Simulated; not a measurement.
## Geometry relaxation, with input and output: AlGaN2

- system: AlGaN2 (P3m1, 12 atoms in the cell)
- method: DFT LDA, scalar-relativistic, plane waves, PAW, no spin polarisation

The structure derives from a Materials Project entry. It belongs to a series of runs on one base structure; here: 0 of 3 Ga sites taken by Cr, cell and atoms relaxed.

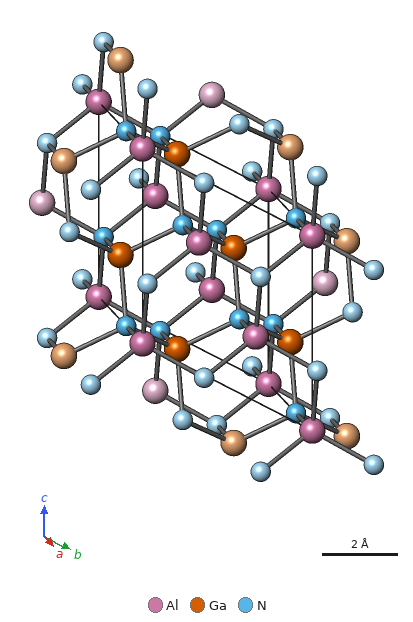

**Figure 1.** The structure as given in the input (ball-and-stick view of the cell of the calculation, seen slightly off an axis; neighbours outside the cell are drawn fainter). An atom can appear more than once, as a periodic image.

## Input file
```yaml
crystal:
  lattice:
    - [0.0, 0.0, 5.0520927008]
    - [4.6791030677, 2.7014814156, 0.0]
    - [-4.6791030676, 2.7014814157, 0.0]
  atoms:
    - { symbol: Al, position: [0.999515182, 0.6666666667, 0.3333333333] }
    - { symbol: Al, position: [0.999515182, 0.0, 0.0] }
    - { symbol: Al, position: [0.999515182, 0.3333333333, 0.6666666667] }
    - { symbol: Ga, position: [0.4972036924, 0.3333333333, 1.0] }
    - { symbol: Ga, position: [0.4972036924, 0.6666666667, 0.6666666667] }
    - { symbol: Ga, position: [0.4972036924, 0.0, 0.3333333333] }
    - { symbol: "N", position: [0.1128429986, 0.3333333333, 1.0] }
    - { symbol: "N", position: [0.1128429986, 0.6666666667, 0.6666666667] }
    - { symbol: "N", position: [0.1128429986, 0.0, 0.3333333333] }
    - { symbol: "N", position: [0.626838137, 0.6666666667, 0.3333333333] }
    - { symbol: "N", position: [0.626838137, 0.0, 0.0] }
    - { symbol: "N", position: [0.626838137, 0.3333333333, 0.6666666667] }
basis:
  ecutwfc: 420
kpoints:
  mp_grid: { grid: [8, 12, 12] }
hamiltonian:
  xc: lda
scf:
  occupations: { method: gaussian, width: 0.1 }
output:
  forces: true
  stress: true
  eigenvalues: true
relax:
  adjacent_minimum: "off"
  f_tol: 0.015
  max_steps: 60
  cell: { stress_tol: 0.15 }
```

Machine: 2 threads of AMD EPYC (Zen 3), 189 GiB of memory available, shared host.

Command:
```bash
dft run input.yaml --threads 2 --pin off --max-ram 5120MiB --backend cpu --events-out ev --progress --plain --runs-dir out
```

## Output
```
Engine: dft, x86_64-unknown-linux-gnu
Pseudopotentials: kind: paw
Pseudopotential: Al, paw, valence charge 3, recommended cutoff 420 eV (normal), Al.paw
Pseudopotential: Ga, paw, valence charge 13, recommended cutoff 420 eV (normal), Ga.paw
Pseudopotential: N, paw, valence charge 5, recommended cutoff 420 eV (normal), N.paw
Functional definition: SPW92
  exchange = slater_x
  correlation = pw_c
Crystal: 12 atoms, lattice volume = 127.722 Å³
Basis set: ecut = 420 eV, 2495 PW (Γ)
Bands: 51, of which v1, the nominal top of the filled ones, is band 39 counted from 1 (38 counted from 0)
Symmetry: 18 space group operations
Space group: P3m1 (ITA 156), of the structure as read, at distance tolerance 5.0e-5 Å
k-points: 131 of 1152 (time reversal used)
Non-local potential: Al, projectors of the file, l = 0: 2, l = 1: 2, l = 2: 1
Non-local potential: Ga, projectors of the file, l = 0: 2, l = 1: 2, l = 2: 3, l = 3: 1
Non-local potential: N, projectors of the file, l = 0: 2, l = 1: 2, l = 2: 1
PAW form: soft (Blöchl's): semilocal exchange-correlation on the pseudo side does not see the compensation charge
PAW frozen core: Al, regenerated for the run's functional, and the local potential with it (the file was generated under x = pbe(κ = 0.804, μ = 0.2195149727645171), c = pbe(β = 0.06672455060314922))
PAW frozen core: Ga, regenerated for the run's functional, and the local potential with it (the file was generated under x = pbe(κ = 0.804, μ = 0.2195149727645171), c = pbe(β = 0.06672455060314922))
PAW frozen core: N, regenerated for the run's functional, and the local potential with it (the file was generated under x = pbe(κ = 0.804, μ = 0.2195149727645171), c = pbe(β = 0.06672455060314922))
PAW one-centre angular grid: Al, 110 points (default); XC on 64 Gauss nodes
PAW one-centre angular grid: Ga, 590 points (default); XC on 64 Gauss nodes
PAW one-centre angular grid: N, 110 points (default); XC on 64 Gauss nodes
Initial density: superposition of atomic densities (neutral atoms: chi_scale 0, normalization atom), corrected by the library's trained network
Initial wavefunctions: pseudopotential atomic-orbital guess
Functional: x = slater, c = lda
SCF iter   1: F=—  HF=-14915.823541 eV  |F-HF|=—  |Δ(HF+E_count)|=         —  Δρ=1.18e-2  dr2=1.85e-1  ethr=1.77e-3  ⟨swp⟩=6.9  Hψ=27422  notcnv=0  defer=42
preconditioner: auto → Resta (q_TF=auto, 2.513 Å⁻¹)  ε∞=4.4  [insulator: Δε(μ)=3.016 eV  Ē_g=15.709 eV  σ=0.100 eV  W_gap=1.00  n_scr=28 (ndim 8)  ℏωp=29.0 eV  f_vac=0.000  D(μ)=0.00/eV (n_scr^D=0)  ε∞_Penn≈4.4]
SCF iter   2: F=—  HF=-14915.770237 eV  |F-HF|=—  |Δ(HF+E_count)|=   5.33e-2  Δρ=3.57e-3  dr2=1.14e-2  ethr=2.38e-4  ⟨swp⟩=2.1  Hψ=10339  notcnv=0  defer=546
SCF iter   3: F=—  HF=-14915.766747 eV  |F-HF|=—  |Δ(HF+E_count)|=   3.49e-3  Δρ=1.58e-3  dr2=2.66e-3  ethr=1.46e-5  ⟨swp⟩=1.1  Hψ=6025  notcnv=0  defer=546
SCF iter   4: F=—  HF=-14915.765717 eV  |F-HF|=—  |Δ(HF+E_count)|=   1.03e-3  Δρ=2.32e-4  dr2=7.36e-5  ethr=3.41e-6  ⟨swp⟩=2.0  Hψ=8245  notcnv=0  defer=546
SCF iter   5: F=—  HF=-14915.765698 eV  |F-HF|=—  |Δ(HF+E_count)|=   1.86e-5  Δρ=1.38e-4  dr2=2.82e-5  ethr=9.44e-8  ⟨swp⟩=2.0  Hψ=11080  notcnv=0  defer=546
SCF iter   6: F=—  HF=-14915.765685 eV  |F-HF|=—  |Δ(HF+E_count)|=   1.31e-5  Δρ=3.10e-5  dr2=1.04e-6  ethr=3.61e-8  ⟨swp⟩=2.0  Hψ=11014  notcnv=0  defer=546
SCF iter   7: F=—  HF=-14915.765685 eV  |F-HF|=—  |Δ(HF+E_count)|=   2.62e-7  Δρ=1.53e-5  dr2=2.52e-7  ethr=1.28e-10  ⟨swp⟩=11.3  Hψ=31196  notcnv=0
SCF iter   8: F=-14915.765685 eV  HF=-14915.765685 eV  |F-HF|=9.83e-9  |Δ(HF+E_count)|=   1.11e-7  Δρ=3.77e-6  dr2=1.76e-8  ethr=1.28e-10  ⟨swp⟩=4.0  Hψ=22563  notcnv=0
SCF 1 converged in 8 iterations: F = -14915.765685 eV  dr2 = 1.76e-8
  greatest PAW one-centre occupation: 0.996 electrons in one spin orbital (limit 2), on the Ga atom at site 5 (counted from 0), in its partial waves of l = 2
relax step   1: F+E_penalty+E_count = -14915.76568471 eV  Δ(F+E_penalty+E_count) = +0.000e0 eV  max|allowed force component| = 8.652e-4 eV/Å  Δτ_max = 0.0000 Å  P = -0.001 GPa  Ω = 127.722 Å³  (8 SCF iters, dr2 threshold 1.00e-7 eV, accepted)
Initial density: handed on by an earlier stage of this run
Initial wavefunctions: pseudopotential atomic-orbital guess (no wavefunctions were taken with the density)
iter 1 solved again at ethr=4.88e-8 eV; its pass at ethr=3.10e-3 eV (dr2=3.80e-5 eV) is discarded
SCF iter   1: F=—  HF=-14915.765689 eV  |F-HF|=—  |Δ(HF+E_count)|=         —  Δρ=3.75e-6  dr2=1.77e-8  ethr=4.88e-8  ⟨swp⟩=3.0  Hψ=45860  notcnv=0
preconditioner: auto → Resta (q_TF=auto, 2.513 Å⁻¹)  ε∞=4.4  [insulator: Δε(μ)=3.087 eV  Ē_g=15.724 eV  σ=0.100 eV  W_gap=1.00  n_scr=28 (ndim 8)  ℏωp=29.0 eV  f_vac=0.000  D(μ)=0.00/eV (n_scr^D=0)  ε∞_Penn≈4.4]
SCF iter   2: F=—  HF=-14915.765685 eV  |F-HF|=—  |Δ(HF+E_count)|=   3.82e-6  Δρ=2.06e-6  dr2=3.32e-9  ethr=2.27e-11  ⟨swp⟩=2.1  Hψ=11777  notcnv=0
SCF iter   3: F=-14915.765685 eV  HF=-14915.765685 eV  |F-HF|=2.29e-10  |Δ(HF+E_count)|=  4.77e-10  Δρ=8.53e-7  dr2=8.40e-10  ethr=1.38e-12  ⟨swp⟩=7.4  Hψ=24264  notcnv=0
SCF 2 converged in 3 iterations: F = -14915.765685 eV  dr2 = 8.40e-10
relax step   2: F+E_penalty+E_count = -14915.76568472 eV  Δ(F+E_penalty+E_count) = -7.996e-9 eV  max|allowed force component| = 8.878e-4 eV/Å  Δτ_max = 0.0000 Å  P = -0.001 GPa  Ω = 127.722 Å³  stress off target by 4.40e-2 GPa  SCF on the basis re-selected at this cell (its energy is not comparable with the rows above)  (3 SCF iters)
```

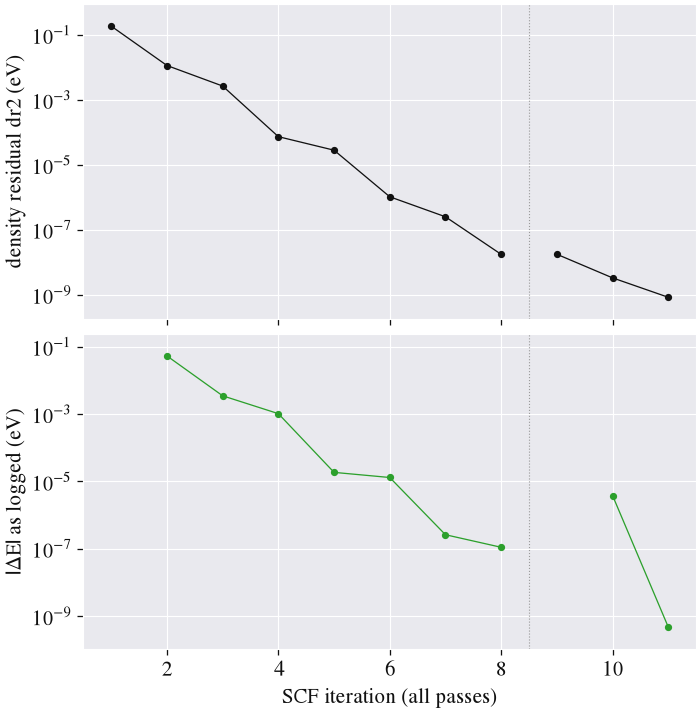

**Figure 2.** Convergence of the self-consistent field: density residual dr2 and size of the energy change against the SCF iteration. The dotted lines part the SCF passes of the relaxation: geometry steps, rejected trials and re-solves on a re-selected basis. The passes take 8 and 3 iterations.

```
basis re-selected at this cell: Δ(F+E_penalty+E_count) = -7.996e-9 eV, ΔP = +0.000 GPa vs the last step (what re-selecting the basis moved, of the pressure what is left beyond the Pulay correction that the steps carried, after the strain that the cell walked since its last selection, with what the two solves' SCF thresholds leave and, on support functions, any second-order correction that the steps lacked; it is no measure of the basis error at this ecutwfc). This SCF's stress stands 4.40e-2 GPa from its target on what of the cell is left free (relax.cell.stress_tol is 1.50e-1 GPa) and its largest allowed force component is 8.88e-4 eV/Å (relax.f_tol is 1.50e-2 eV/Å): within both
SCF converged after 3 iterations
Free energy (F): -14915.765685 eV
Harris-Foulkes:  -14915.765685 eV  (|F-HF|=2.29e-10)
Internal energy: -14915.765685 eV  (E = F + TS)
E sigma→0 (E₀):  -14915.765685 eV
Fermi energy:    10.093089 eV
--- Per-component energies (eV) ---
  E_band       = 2.512076
  E_kinetic    = 1222.991194
  E_local      = -7640.113815  (includes V_loc(G=0)·N_el)
  E_nonlocal   = 1606.237591
  E_hartree    = 3469.115141
  E_xc         = -687.175120
  E_vxc        = -727.795157  (∫ρ·V_xc dr)
  E_paw        = -7791.558063  (= ΣΔE_a)
  E_vpaw       = -1397.037931  (= ΣTr[D̂ρ^β])
  E_aug_tail   = 0.000206  (compensation charges beyond the density's cutoff)
  E_ewald      = -5101.095672
  E_core_change = 5.832854  (= ΣΔE_core)
  E_smearing   = -0.000000  (= −TS)
  E_closure    = 0.000000  (closes the sum)
  Σ components = -14915.765685   (vs F -14915.765685, Δ=0.00e0)
--- Forces (eV/Å), atoms counted from 1 ---
  atom   1  Al     0.00000000     0.00000000     0.00009222
  atom   2  Al     0.00000000     0.00000000     0.00009222
  atom   3  Al     0.00000000    -0.00000000     0.00009222
  atom   4  Ga     0.00000000    -0.00000000    -0.00010931
  atom   5  Ga     0.00000000    -0.00000000    -0.00010931
  atom   6  Ga     0.00000000    -0.00000000    -0.00010931
  atom   7  N     -0.00000000     0.00000000     0.00089116
  atom   8  N      0.00000000     0.00000000     0.00089116
  atom   9  N      0.00000000     0.00000000     0.00089116
  atom  10  N     -0.00000000     0.00000000    -0.00086078
  atom  11  N      0.00000000    -0.00000000    -0.00086078
  atom  12  N     -0.00000000    -0.00000000    -0.00086078
  max |Σ_I F_I| component: 3.99e-5 eV/Å
--- Stress (GPa, compression-positive) ---
       -0.023844       0.000000       0.000000
        0.000000      -0.023844       0.000000
        0.000000      -0.000000       0.044024
  P = ⅓ Tr σ = -0.0012 GPa (-0.012 kbar)
--- Band table (eV; the first three rows and the last of 131) ---
  k-point 0: bands = ["-7.1761", "-6.0616", "-6.0616", "-5.8782", "-5.2966", "-5.2966", "-4.7560", "-4.7560", "-4.6461", "-4.6461", "-4.5421", "-4.5421", "-4.4896", "-4.4896", "-4.4624", "-4.4624", "-3.5690", "-3.5690", "-3.5451", "-2.6610", "-2.6610", "1.7552", "3.2482", "3.2482", "3.2628", "3.2628", "4.4428", "4.4428", "5.5374", "5.5374", "5.8236", "5.8236", "5.8438", "5.8438", "7.4120", "7.4120", "8.4364", "8.5484", "8.5484", "11.6356", "13.4123", "13.4123", "14.1875", "16.8455", "16.8455", "16.9694", "16.9694", "17.3924", "17.3924", "18.3147", "19.0866"]
  k-point 1: bands = ["-7.1488", "-6.0671", "-6.0664", "-5.8699", "-5.3057", "-5.3038", "-4.7523", "-4.7509", "-4.6451", "-4.6446", "-4.5500", "-4.5469", "-4.4859", "-4.4823", "-4.4666", "-4.4626", "-3.5984", "-3.5883", "-3.5282", "-2.6791", "-2.6764", "1.7910", "3.0035", "3.0929", "3.4539", "3.5444", "4.4624", "4.4994", "5.2990", "5.3499", "5.9316", "5.9322", "6.0237", "6.0553", "7.2617", "7.3718", "8.3179", "8.4543", "8.5261", "11.8133", "13.4833", "13.4890", "14.3232", "16.6638", "16.7410", "16.8767", "16.8768", "17.3770", "17.4209", "18.2190", "18.9135"]
  k-point 2: bands = ["-7.0692", "-6.0857", "-6.0793", "-5.8461", "-5.3363", "-5.3211", "-4.7414", "-4.7346", "-4.6432", "-4.6396", "-4.5691", "-4.5537", "-4.4829", "-4.4781", "-4.4639", "-4.4632", "-3.6990", "-3.6279", "-3.4791", "-2.7307", "-2.7139", "1.8974", "2.7593", "3.0878", "3.5740", "3.8221", "4.5613", "4.7285", "4.9119", "5.1249", "6.1399", "6.1723", "6.3296", "6.4000", "6.8642", "7.2223", "7.8748", "8.3824", "8.4575", "12.2405", "13.6660", "13.7166", "14.6826", "16.1366", "16.4755", "16.5810", "16.6815", "17.3170", "17.5438", "17.9112", "18.5128"]
  k-point 130: bands = ["-6.1942", "-6.1942", "-6.1942", "-5.4249", "-5.4249", "-5.4249", "-4.6208", "-4.6208", "-4.6208", "-4.6187", "-4.6187", "-4.6187", "-4.4389", "-4.4389", "-4.4389", "-4.1935", "-4.1935", "-4.1935", "-3.5983", "-3.5983", "-3.5983", "3.0158", "3.0158", "3.0158", "3.5855", "3.5855", "3.5855", "6.4039", "6.4039", "6.4039", "6.8355", "6.8355", "6.8355", "6.8871", "6.8871", "6.8871", "7.1651", "7.1651", "7.1651", "13.7010", "13.7010", "13.7010", "14.0845", "14.0845", "14.0845", "16.6617", "16.6617", "16.6617", "17.7610", "17.7610", "17.7610"]
--- Relaxed structure (1 steps of the walk, 1 accepted, 1 SCFs on fresh bases) ---
  F+E_penalty+E_count = -14915.76568472 eV   max|allowed force component| = 8.878e-4 eV/Å   (the final SCF, on the basis selected at the relaxed cell)
  cell:  # Å, volume = 127.7221 Å³
    - [0.0, 0.0, 5.0520927008]
    - [4.679103067668882, 2.7014814155935643, 0.0]
    - [-4.679103067590014, 2.7014814157301665, 0.0]
  atoms:
    - { symbol: Al, position: [0.9995151820000001, 0.6666666666666667, 0.3333333333333335] }
    - { symbol: Al, position: [0.9995151820000001, 0.0, 0.0] }
    - { symbol: Al, position: [0.9995151820000001, 0.33333333333333337, 0.6666666666666667] }
    - { symbol: Ga, position: [0.49720369240000006, 0.3333333333333334, 1.0] }
    - { symbol: Ga, position: [0.49720369240000006, 0.6666666666666666, 0.6666666666666667] }
    - { symbol: Ga, position: [0.49720369240000006, 2.7755575615628914e-17, 0.33333333333333337] }
    - { symbol: N, position: [0.11284299860000001, 0.3333333333333334, 1.0] }
    - { symbol: N, position: [0.11284299860000001, 0.6666666666666666, 0.6666666666666667] }
    - { symbol: N, position: [0.11284299860000001, 2.7755575615628914e-17, 0.33333333333333337] }
    - { symbol: N, position: [0.626838137, 0.6666666666666667, 0.3333333333333335] }
    - { symbol: N, position: [0.626838137, 0.0, 0.0] }
    - { symbol: N, position: [0.626838137, 0.33333333333333337, 0.6666666666666667] }
```

## Trajectory as extended XYZ (Å, eV, eV/Å), 2 frames, from step=1 to step=2
```
12
Lattice="0.0000 0.0000 5.0521 4.6791 2.7015 0.0000 -4.6791 2.7015 0.0000" Properties=species:S:1:pos:R:3:forces:R:3 step=1 energy=-14915.76569 pressure_GPa=-0.00
Al    1.5597    2.7015    5.0496    0.0000   0.0000   0.0001
Al    0.0000    0.0000    5.0496    0.0000   0.0000   0.0001
Al   -1.5597    2.7015    5.0496    0.0000   0.0000   0.0001
Ga   -3.1194    3.6020    2.5119    0.0000   0.0000  -0.0001
Ga    0.0000    3.6020    2.5119    0.0000   0.0000  -0.0001
Ga   -1.5597    0.9005    2.5119    0.0000   0.0000  -0.0001
N    -3.1194    3.6020    0.5701    0.0000   0.0000   0.0009
N     0.0000    3.6020    0.5701    0.0000   0.0000   0.0009
N    -1.5597    0.9005    0.5701    0.0000   0.0000   0.0009
N     1.5597    2.7015    3.1668    0.0000   0.0000  -0.0009
N     0.0000    0.0000    3.1668    0.0000   0.0000  -0.0009
N    -1.5597    2.7015    3.1668    0.0000   0.0000  -0.0009
12
Lattice="0.0000 0.0000 5.0521 4.6791 2.7015 0.0000 -4.6791 2.7015 0.0000" Properties=species:S:1:pos:R:3:forces:R:3 step=2 energy=-14915.76569 pressure_GPa=-0.00
Al    1.5597    2.7015    5.0496    0.0000   0.0000   0.0001
Al    0.0000    0.0000    5.0496    0.0000   0.0000   0.0001
Al   -1.5597    2.7015    5.0496    0.0000   0.0000   0.0001
Ga   -3.1194    3.6020    2.5119    0.0000   0.0000  -0.0001
Ga    0.0000    3.6020    2.5119    0.0000   0.0000  -0.0001
Ga   -1.5597    0.9005    2.5119    0.0000   0.0000  -0.0001
N    -3.1194    3.6020    0.5701    0.0000   0.0000   0.0009
N     0.0000    3.6020    0.5701    0.0000   0.0000   0.0009
N    -1.5597    0.9005    0.5701    0.0000   0.0000   0.0009
N     1.5597    2.7015    3.1668    0.0000   0.0000  -0.0009
N     0.0000    0.0000    3.1668    0.0000   0.0000  -0.0009
N    -1.5597    2.7015    3.1668    0.0000   0.0000  -0.0009
```

## Results in brief

```json
{"quantity": "outcome", "value": "converged"}
{"quantity": "space group (tolerance 0.01 Å)", "value": "P3m1 (156)"}
{"quantity": "electrons treated", "value": "78"}
{"quantity": "free energy", "value": "−14915.7657 eV"}
{"quantity": "Fermi energy", "value": "10.093 eV"}
{"quantity": "gap on the k-point mesh", "value": "3.09 eV"}
{"quantity": "pressure", "value": "0.00 GPa"}
{"quantity": "final volume", "value": "127.72 Å³"}
{"quantity": "largest force (length of the vector) at the end", "value": "0.001 eV/Å"}
{"quantity": "final cell", "value": "a = 5.052 Å, b = 5.403 Å, c = 5.403 Å, α = 120.00°, β = 90.00°, γ = 90.00°"}
{"quantity": "wall time", "value": "3.5 min (CPU time 6.9 min)"}
{"quantity": "peak memory", "value": "0.87 GiB"}
```
